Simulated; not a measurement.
PrNi₂B₂C

```
CELL_PARAMETERS angstrom
3.71334 0.00000 0.00000
0.00000 3.71334 0.00000
0.00000 0.00000 9.91982
ATOMIC_POSITIONS crystal
Pr 0.00000 0.00000 0.00000
Pr 0.50000 0.50000 0.50000
Ni 0.50000 0.00000 0.25000
Ni 0.00000 0.50000 0.75000
Ni 0.00000 0.50000 0.25000
Ni 0.50000 0.00000 0.75000
C 0.00000 0.00000 0.50000
C 0.50000 0.50000 0.00000
B 0.00000 0.00000 0.34920
B 0.50000 0.50000 0.84920
B 0.00000 0.00000 0.65080
B 0.50000 0.50000 0.15080
```

Space group I4/mmm; a structure from a database of computed crystals, not necessarily the ambient phase; the SCF solution may not be the lowest one; no Hubbard U on the f states and no spin–orbit coupling; spin-polarised.

Method: Kohn-Sham DFT of a periodic cell, PBE, built-in PAW.

The density is the valence pseudo-density of a PAW calculation; it isn't the true density close to the nuclei.

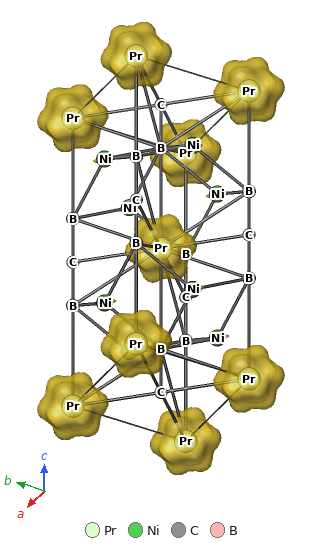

Figure 1. Isosurface of the spin density (up minus down) at +0.1 e/Å³ (yellow), seen at an oblique angle. Sticks mark near contacts.

Where is the spin, and how is it ordered?

Answer. The spin density sits on Pr: +1.9 μB (×2) in one cell of 12 atoms: parallel moments, as they must be, since the calculation's own cell holds one magnetic site. The cell of the calculation (6 atoms) carries 2.1 μB of net spin moment.

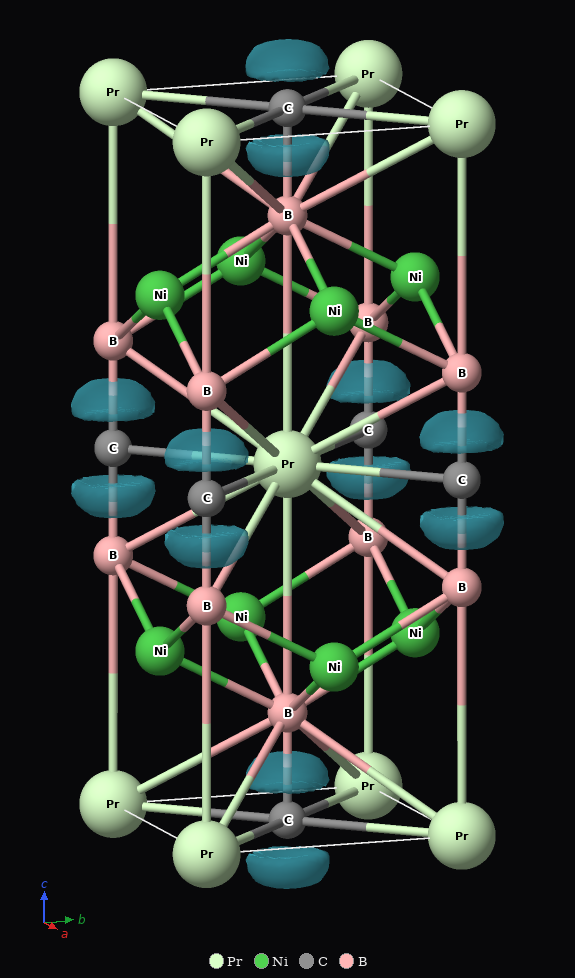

Figure 2. Isosurface of the electron localisation function at 0.8 (cyan), seen slightly off an axis. Only the valence region is drawn (cores and ρ < 0.01 e/Å³ removed). Sticks mark near contacts.

Identify the bonds, lone pairs and shells in this picture.

Answer. The surface consists of four regions between bonded B–C atoms, counted in one cell of 12 atoms. Regions shared between cells count once. Along the contacts the grid gives the following. B–C (1.50 Å): the ELF peaks at about 0.90 between the atoms. Ni–B (2.10 Å): the ELF peaks at about 0.70 in the valence shell of B, 0.7 Å from its nucleus, and is about 0.35 at the midpoint.

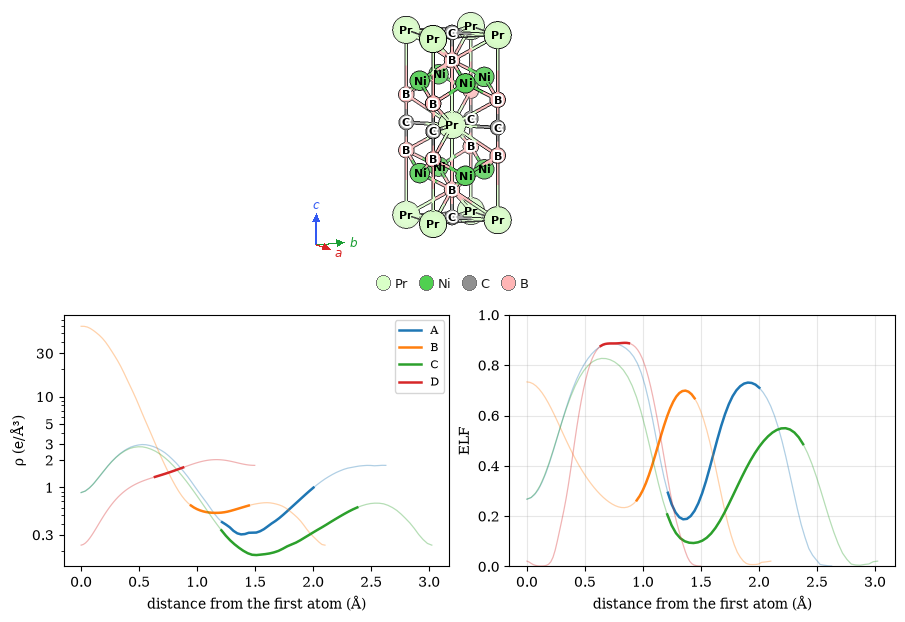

Figure 3. Valence pseudo-density and electron localisation function along straight lines between neighbouring atoms. Thin, pale parts lie inside the atomic spheres. The structure is drawn too.

Which curve belongs to which contact (B–C, Ni–B, Pr–B and Pr–C)? The first atom named is at distance zero.

Answer. Curve A: Pr–C (2.63 Å): ρ at the midpoint is about 0.33 e/Å³; the ELF peaks at about 0.75 in the valence shell of C, 0.7 Å from its nucleus, and drops to about 0.20 between the two atoms (no localised pair shows between them). Curve B: Ni–B (2.10 Å): ρ is about 0.54 e/Å³ halfway; the ELF peaks at about 0.70 in the valence shell of B, 0.7 Å from its nucleus, and is about 0.35 at the midpoint. Curve C: Pr–B (3.02 Å): the density is about 0.18 e/Å³ at the midpoint; the ELF peaks at about 0.55 in the valence shell of B, 0.8 Å from its nucleus, and drops to about 0.10 between the two atoms (no shared electron pair shows on this line). Curve D: B–C (1.50 Å): ρ is about 1.4 e/Å³ halfway; the ELF peaks at about 0.90 between the atoms.

Timing: the PBE single point behind this (6 atoms in its input) took 2.2 min (wall time) on 2 threads of AMD EPYC 9B45 (Zen 5), with a peak memory of 2.8 GiB. The command was `dft run input.yaml --threads 2 --pin off --max-ram 5120MiB --backend cpu --events-out ev --progress --plain --runs-dir out`. The host was shared, so the time is rough. The program was a development build.
